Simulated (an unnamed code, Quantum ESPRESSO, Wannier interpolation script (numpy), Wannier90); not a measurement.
# MnPt3 in the unnamed code and in Quantum ESPRESSO with Wannier90, part 2 of 2

The same cell of MnPt3 goes through two programs. Which numbers are robust?

unnamed code, and Quantum ESPRESSO with Wannier90; PBE, plane waves, spinors with spin–orbit coupling; Wannier interpolation.

So far. Step 4 (Interpolation on dense meshes): On the meshes from coarse to fine the spin Hall component z:xy at 300 K reads 805, 814 and 811 (hbar/e) S/cm. The last step changes it by under 1 %, so at the Fermi energy the sum has settled for this model. Step 5 (Self-consistent run, Quantum ESPRESSO): The run ends ferromagnetic, in the typed pattern.

**6. States on the Wannier mesh**

Level of this step: PBE plane-wave DFT on spinors with spin-orbit coupling, PseudoDojo norm-conserving fully relativistic potentials (Quantum ESPRESSO).

This interface needs every point of a uniform mesh, without symmetry, and many empty states for the outer window.

Input file nscf.in:

```
&control
  calculation = 'nscf', prefix = 'w', outdir = './tmp', pseudo_dir = './pseudo', verbosity = 'low'
/
&system
  ibrav = 0, nat = 4, ntyp = 2
  ecutwfc = 82
  occupations = 'smearing', smearing = 'fd', degauss = 0.003675
  nbnd = 178
  noncolin = .true., lspinorb = .true.
  starting_magnetization(1) = 0.350, angle1(1) = 0.0000, angle2(1) = 0.0000
  nosym = .true., noinv = .true.
/
&electrons
  conv_thr = 1e-09, mixing_beta = 0.4, mixing_mode = 'plain', electron_maxstep = 100, diago_full_acc = .true.
/
CELL_PARAMETERS angstrom
 3.90000000 0.00000000 0.00000000
 0.00000000 3.90000000 0.00000000
 0.00000000 0.00000000 3.90000000
ATOMIC_SPECIES
 Mn 1.0 Mn.upf
 Pt 1.0 Pt.upf
ATOMIC_POSITIONS crystal
 Mn 0.00000000 0.00000000 0.00000000
 Pt 0.00000000 0.50000000 0.50000000
 Pt 0.50000000 0.00000000 0.50000000
 Pt 0.50000000 0.50000000 0.00000000
K_POINTS crystal
64
 0.0000000000 0.0000000000 0.0000000000 0.01562500
 0.0000000000 0.0000000000 0.2500000000 0.01562500
 0.0000000000 0.0000000000 0.5000000000 0.01562500
 ... (the rest of the uniform mesh)
```

The run is started by

```
$ OMP_NUM_THREADS=1 mpirun -n 8 pw.x -nk 8 -in nscf.in > nscf.out
```

Log:

```text
[excerpt: banner, timings and solver notes left out]
[banner, memory and clock lines left out]
     bravais-lattice index     =            0
     lattice parameter (alat)  =       7.3699  a.u.
     unit-cell volume          =     400.3045 (a.u.)^3
     number of atoms/cell      =            4
     number of atomic types    =            2
     number of electrons       =        69.00
     number of Kohn-Sham states=          178
     kinetic-energy cutoff     =      82.0000  Ry
     charge density cutoff     =     328.0000  Ry
[...]
56.4248  56.4732  56.6582  56.6618  58.0788  58.0925  58.3954  58.4301
    58.6098  58.6122  59.0638  59.6986  59.7203  59.8813  60.0434  60.1141
    61.4682  61.5900  61.6691  62.0379  62.1801  62.3059  63.3064  63.4192
    63.7180  63.8085  64.3067  64.3657  64.8827  64.9764  65.2712  65.4220
    65.9654  66.4500
     the Fermi energy is    21.5368 ev
     (compare with:    21.7121 eV, computed in scf)
     XML data file, pseudopotentials, collected wavefunctions
```

**7. The interface to Wannier90**

Overlaps between neighbouring points give spreads and the position operator; the spin matrices serve the spin current.

Input file pw2wan.in:

```
&inputpp
  outdir = './tmp', prefix = 'w', seedname = 'w'
  write_mmn = .true., write_amn = .true., write_spn = .true., spn_formatted = .true.
/
```

The run is started by

```
$ OMP_NUM_THREADS=1 mpirun -n 8 pw2wannier90.x -in pw2wan.in > pw2wannier90.out
```

Log:

```text
[excerpt: banner, timings and solver notes left out]
[banner, memory and clock lines left out]
     Reading nscf_save data
     ./tmp/w.save/
     IMPORTANT: XC functional enforced from input :
     Exchange-correlation= PBE
                           (   1   4   3   4   0   0   0)
     Any further DFT definition will be discarded
     Please, verify this is what you really want
     Reading collected, re-writing distributed wavefunctions
      Spin CASE ( non-collinear )
  Wannier mode is: standalone
  -----------------
  *** Reading nnkp
  -----------------
[...]
0.000000    0.000000    0.000000  1  1  1    1.000000
[... cut ...]
  *** Compute  A projections
  Number of local k points =       64
  AMN calculated
  ---------------
  *** Compute  M
  ---------------
  Number of local k points =       64
  MMN calculated
  ------------------
  *** Compute  Spin
  ------------------
  Number of local k points =       64
  SPIN calculated
  *** Orbital terms are not computed
  *** SHC terms are not computed
  ----------------
  *** Write bands
  ----------------
  *** Plot info is not printed
  *** Parity info is not printed
  ------------
  *** Stop pp
  ------------
     Internal routines:
     Internal routines:
```

**8. Wannier90**

Wannier90 first disentangles the subspace, then fixes the gauge.

Input file w.win:

```
num_wann = 72
num_bands = 146
exclude_bands = 1-32
dis_win_max = 64.55
dis_froz_max = 24.71
dis_num_iter = 200
dis_conv_tol = 1e-7
dis_mix_ratio = 0.8
num_iter = 200
conv_tol = 1e-6
conv_window = 4
num_print_cycles = 50
guiding_centres = true
spinors = true
spn_formatted = true
write_u_matrices = true
begin projections
f=0.000000,0.000000,0.000000:s;p;d
f=0.000000,0.500000,0.500000:s;p;d
f=0.500000,0.000000,0.500000:s;p;d
f=0.500000,0.500000,0.000000:s;p;d
end projections
begin unit_cell_cart
ang
 3.90000000 0.00000000 0.00000000
 0.00000000 3.90000000 0.00000000
 0.00000000 0.00000000 3.90000000
end unit_cell_cart
begin atoms_frac
Mn 0.00000000 0.00000000 0.00000000
Pt 0.00000000 0.50000000 0.50000000
Pt 0.50000000 0.00000000 0.50000000
Pt 0.50000000 0.50000000 0.00000000
end atoms_frac
mp_grid = 4 4 4
begin kpoints
 0.0000000000 0.0000000000 0.0000000000
 0.0000000000 0.0000000000 0.2500000000
 0.0000000000 0.0000000000 0.5000000000
 ... (the rest of the uniform mesh)
end kpoints
```

The run is started by

```
$ OMP_NUM_THREADS=1 mpirun -n 8 wannier90.x w > wannier90.out
```

Log:

```text
[excerpt: banners, tables of k-points and intermediate centres left out]
                                    SYSTEM
                                    ------
                              Lattice Vectors (Ang)
                    a_1     3.900000   0.000000   0.000000
                    a_2     0.000000   3.900000   0.000000
                    a_3     0.000000   0.000000   3.900000
                   Unit Cell Volume:      59.31900  (Ang^3)
                        Reciprocal-Space Vectors (Ang^-1)
                    b_1     1.611073   0.000000   0.000000
[...]
 All done: wannier90 exiting
```

This step gave:

| Quantity | Value |
| --- | --- |
| gauge-invariant spread | 53.58 Å² |
| diagonal spread | 0.001120 Å² |
| off-diagonal spread | 12.99 Å² |
| total spread | 66.57 Å² |

Interpolated by postw90 (geninterp) along a path through the zone, the model misses the run's bands near the Fermi energy by 6.6 meV r.m.s. (37 meV at most).

**9. Sums over the zone**

The same sums are made on Wannier90's model.

A script takes Wannier90's subspace and gauge as they are, with no iterations of its own, and reads the exact spin matrices. Pairs of states closer than 0.02 eV are damped in the spin and orbital sums (the key broadening serves the optics alone). Meshes are rounded to multiples of the Wannier mesh, and the results are averaged over the point group, which imposes its zeros and equalities. The key l_leaves_out drops the listed p shells from the orbital operator. Vectors are given as (σ_yz, σ_zx, σ_xy). The axis is that of the majority spin, which the programs print as a positive magnetization (up less down electrons); the magnetic moment of electrons points against their spin, so papers that count along it give the other sign.

Input file berry.in:

```
seed = w
model = wannier90
reduce_mesh = true
fermi_energy = 21.71210
temperature = 300
threads = 8
electrons = 37
moments = 0.000 -0.000 3.774  -0.000 0.000 0.115  -0.000 0.000 0.115  -0.000 -0.000 0.113
meshes = 20 20 20  44 44 44  64 64 64
outer_window = 11.66 64.55
frozen_window = 11.66 24.71
l_leaves_out = 2 5 8 11  # p shells of the metals
broadening = 0.05
plane = -0.5 -0.5 -0.0  1 0 0  0 1 0
plane_points = 61
node_window = 0.2
node_mesh = 10
```

The run is started by

```
$ python berry.py berry.in
```

Log:

```text
Wannier interpolation of Berry-phase quantities

 bands 146, functions 72, k-points 64 (4 4 4), neighbours 6
 states in the outer window: 134 to 145; frozen: 44 to 48
 subspace: Omega_I = 53.5756 A^2 [...]; least singular value of the projections 1.42e-01; [...]; share on the trial orbitals 0.9919
 total spread 66.5675 A^2
   n      centre (A)                     spread (A^2)
   1    0.1831    0.5851   -0.0539     0.9484
   2   -0.6449    0.0171    0.0096     0.9643
   3    0.0249    0.0214    0.6251     0.9474
   4   -0.0022    0.0001   -0.6521     0.9699
   5   -0.6345    0.0694   -0.0201     0.9868
   6    0.6455    0.0048    0.0061     0.9647
[...]
sums are averaged over 16 operations of the point group (8 with time reversal)
 Fermi level of the model for 37 electrons at 300 K: 21.6792 eV (-33 meV from the typed one)
 model ready after 30 s

 anomalous Hall conductivity at the Fermi level (S/cm)
   mesh            T = 0: yz          zx          xy    |  T: yz          zx          xy       seconds   points summed
   20   20   20          0.0         0.0     -1152.7  |         0.0         0.0     -1329.9      38.0      8000
   44   44   44          0.0         0.0     -1400.2  |         0.0         0.0     -1401.3      32.9      8064
   64   64   64          0.0         0.0     -1197.3  |         0.0         0.0     -1320.7      99.6     25920
 mesh 20 20 20: spin Hall z:xy x:yz y:zx     796.8    -184.5     313.5; orbital    1737.7    1435.0    1729.6; Nernst   0.000   0.000  -2.246
 mesh 44 44 44: spin Hall z:xy x:yz y:zx     807.6    -266.5     322.9; orbital    1767.8    1466.3    1726.4; Nernst   0.000   0.000  -1.567
 mesh 64 64 64: spin Hall z:xy x:yz y:zx     802.6    -253.5     330.9; orbital    1764.2    1457.0    1733.0; Nernst   0.000   0.000  -2.662
 largest part removed by the averaging on the shifted mesh 20 20 20 (noise of model and mesh): ahc 14, shc 59, ohc 59

 at the Fermi level, T = 300 K: states below 37.000, density of states 3.335 /eV a cell
 anomalous Nernst conductivity yz zx xy (A/(m K)):     0.000     0.000    -2.662
 plasma energies xx yy zz (eV):    5.102    5.102    5.177
 spin moment of the model (muB):    0.000    0.000    4.189
 orbital moment about the atoms (muB):   0.0000   0.0000   0.0446
 spin Hall conductivity ((hbar/e) S/cm); rows current, columns field
   x         0.0        0.0        0.0
             0.0        0.0     -253.5
             0.0     -330.9        0.0
   y         0.0        0.0      253.5
             0.0        0.0        0.0
           330.9        0.0        0.0
   z         0.0      802.6        0.0
          -802.6        0.0        0.0
             0.0        0.0        0.0
 orbital (atom-centred) Hall conductivity ((hbar/e) S/cm); rows current, columns field
   x         0.0        0.0        0.0
             0.0        0.0     1457.0
             0.0    -1733.0        0.0
   y         0.0        0.0    -1457.0
             0.0        0.0        0.0
          1733.0        0.0        0.0
   z         0.0     1764.2        0.0
         -1764.2        0.0        0.0
             0.0        0.0        0.0
[...]
curvature map on 61 x 61 points: largest |Omega| x y z (A^2)      105.3      104.3      445.7

 touching points of neighbouring bands within 0.2 eV: 34 found (53 s; the search isn't exhaustive)
    k (fractional)              lower band  E-EF (eV)  Chern number
   0.0285   0.0285   0.2214       35      -0.107       +1
  -0.0078  -0.0165  -0.0002       30       0.193 line or unresolved
   0.3015  -0.1585   0.0001       37       0.091 line or unresolved
   0.1721   0.3081   0.0003       37       0.022 line or unresolved
  -0.4991  -0.4996  -0.4642       38       0.048       -1
  -0.3590  -0.3576  -0.4840       37       0.042       +1
   0.4164  -0.4986  -0.4987       37       0.022 line or unresolved
  -0.4999   0.4164  -0.4971       37       0.024 line or unresolved
   0.0004  -0.0097  -0.1859       34      -0.018 line or unresolved
  -0.0737  -0.0668   0.0510       32      -0.027 line or unresolved
  -0.1188   0.0018  -0.0528       32      -0.080       +1
  -0.3572  -0.3560   0.4840       37       0.040       -1
   0.2055   0.0136   0.0000       36      -0.002 line or unresolved
   0.0223   0.2292  -0.0006       36      -0.100 line or unresolved
   0.3548   0.3532   0.4826       37       0.038       -1
  -0.3556   0.3555   0.4829       37       0.039       -1
   0.3541  -0.3552   0.4838       37       0.036       -1
   0.2021   0.0012   0.0491       35      -0.036       +1
  -0.0025   0.2019   0.0485       35      -0.036       +1
   0.4995   0.4992  -0.3985       37       0.088       -1
  -0.3546   0.3556  -0.4833       37       0.038       +1
   0.3581  -0.3587  -0.4840       37       0.040       +1
   0.3572   0.3557  -0.4837       37       0.040       +1
  -0.3834  -0.4996   0.3625       37       0.083       -1
  -0.4999  -0.3864   0.3685       37       0.086 line or unresolved
  -0.4998   0.4995  -0.4162       38       0.108       +1
  -0.2022  -0.0002   0.0484       35      -0.037       +1
   0.4997  -0.0994  -0.2016       38      -0.151       -1
   0.4996  -0.0996   0.2007       38      -0.148 line or unresolved
  -0.0997   0.4994  -0.2023       38      -0.152 line or unresolved
  -0.0024  -0.2029   0.0499       35      -0.039       +1
  -0.0998  -0.4991   0.2019       38      -0.151 line or unresolved
  -0.4989   0.0986   0.2014       38      -0.151 line or unresolved
   0.1000   0.4980   0.2020       38      -0.151 line or unresolved

 done after 294 s
```

The job ended after 4.9 min (8 threads; peak memory 1 GiB; 26 min of CPU time).

Counting electrons on the dense mesh moves the Fermi energy by -33 meV from the typed one; the mesh and smearing of the self-consistent run and the miss of the model all enter. All sums of the script use the moved value.

The model follows the run's bands within 1.5 eV of the Fermi energy to 6.6 meV r.m.s. and 37 meV at worst, inside the 50 and 400 meV that were set as limits.

On the meshes from coarse to fine the Hall conductivity along the spin axis at 300 K reads -1330, -1401 and -1321 S/cm. The last step changes it by about 6 %.

On the meshes from coarse to fine the spin Hall component z:xy at 300 K reads 797, 808 and 803 (hbar/e) S/cm. The last step changes it by under 1 %, so at the Fermi energy the sum has settled for this model.

**10. Side by side**

Potentials: norm-conserving in the unnamed code, norm-conserving in Quantum ESPRESSO (the same PseudoDojo files). Cutoffs 1040 and 1115.7 eV, self-consistent meshes 6×6×6 and 6×6×6, smearing 0.05 and 0.05 eV.

| quantity | unnamed code | Quantum ESPRESSO |
| --- | --- | --- |
| Hall conductivity along the spin axis (S/cm) | -1374 | -1321 |
| spin Hall conductivity ((hbar/e) S/cm) | 811 | 803 |
| miss along the path near the Fermi energy, r.m.s. (eV) | 0.005189 | 0.0066 |

The runs together. Table of anomalous Hall conductivity by shift of the Fermi energy, zero at the neutral filling:

| shift of the Fermi energy (eV) | unnamed code (S/cm) | Quantum ESPRESSO (S/cm) |
| --- | --- | --- |
| -1.4 | 696 | 705 |
| -1.2 | 233 | 244 |
| -1.0 | -782 | -806 |
| -0.8 | -1045 | -1062 |
| -0.6 | -1252 | -1200 |
| -0.4 | -2217 | -2248 |
| -0.2 | -2106 | -2085 |
| 0.0 | -1374 | -1321 |
| 0.2 | -735 | -830 |
| 0.4 | -630 | -636 |
| 0.6 | -270 | -292 |
| 0.8 | -343 | -358 |
| 1.0 | -310 | -313 |
| 1.2 | -233 | -237 |
| 1.4 | 86.3 | -56.7 |

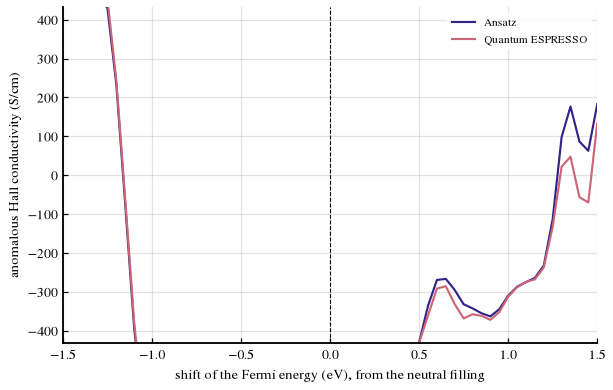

Anomalous Hall conductivity, plotted against shift of the Fermi energy.

**11. A check by hand**

The volume an atom is 14.83 Å³, and its cube root, d = 2.46 Å, serves as a length scale. One conductance quantum over that length gives (e²/h)/d = 3.874×10⁻⁵ S / 2.46×10⁻⁸ cm = 1575 S/cm. The computed -1321 S/cm is -0.84 of that. For a sample with a resistivity of 50 μΩ cm (σ = 2×10⁴ S/cm, a value assumed for the example) the Hall angle would be -1321/20000 = -6.6 %.

**12. Results**

```json
{"Hall conductivity along the spin axis, the unnamed code": "-1374 S/cm", "Hall conductivity along the spin axis, Quantum ESPRESSO": "-1321 S/cm", "spin Hall conductivity, the unnamed code": "811 (hbar/e) S/cm", "spin Hall conductivity, Quantum ESPRESSO": "803 (hbar/e) S/cm"}
```

**Reading.** The Hall conductivities, -1374 and -1321, differ by 3.9 % of the larger, which lies inside the last mesh step of the sums (81), so no difference between the programs is shown. The spin Hall conductivities, 811 and 803, differ by 0.99 % of the larger. A shift of the Fermi energy by ±0.1 eV moves the largest component of the unnamed-code model between -1810 and -1023 S/cm, so doping, disorder or another functional can change it much. Leaving out the off-diagonal position elements (the tight-binding limit) moves the Hall vector by 0.18 %. Over the scan the two curves (xy) lie furthest apart at a shift of 1.40 eV (86.3 against -56.7), which is 6.3 % of the larger curve's peak. Both models are summed by one script on like meshes, so this tests the states and the Wannier functions, not the sum. The spin operators differ too: projected for the unnamed code, exact for Quantum ESPRESSO. postw90, at 0 K, on coarse meshes and at the typed Fermi energy (+33 meV from the one used above), gives a Hall vector of (-5, -11, -1202) S/cm on 16×16×16 and a spin Hall component z:xy of 982 on 16×16×16; sums at 0 K on such meshes scatter, so these are rough checks. The self-consistent runs give net moments of 4.13 and 4.13 μB a cell. In the results only the spin Hall component with the spin along the moments is given; where spin–orbit splittings are small, it also hangs on the damping of close pairs (0.02 eV here). Only the intrinsic part is computed; wherever there are carriers, scattering adds side-jump and skew parts of either sign. The typed magnetic state was kept; it was not shown to be the lowest, and a real sample may order otherwise.

[Logs and program files are shortened in this print: banners, set-up blocks, solver, clock and traceback lines can be left out without a mark of their own.]

[Logs are printed without paths, hosts, clocks, repeated set-up lines and the standing remarks that a program may print on its own settings, such as how far it seeks lower states.]

[Hosts, paths, dates, database ids (printed as entryN), source tags and the programs' standing remarks are cut or masked in the printed files.]

[Where a cell is said to come from a database of computed structures, the database is the Materials Project.]

[Lattice constants of own cells that a recipe calls measured were typed without a cited source.]

[This study's Quantum ESPRESSO runs used version 7.5.]
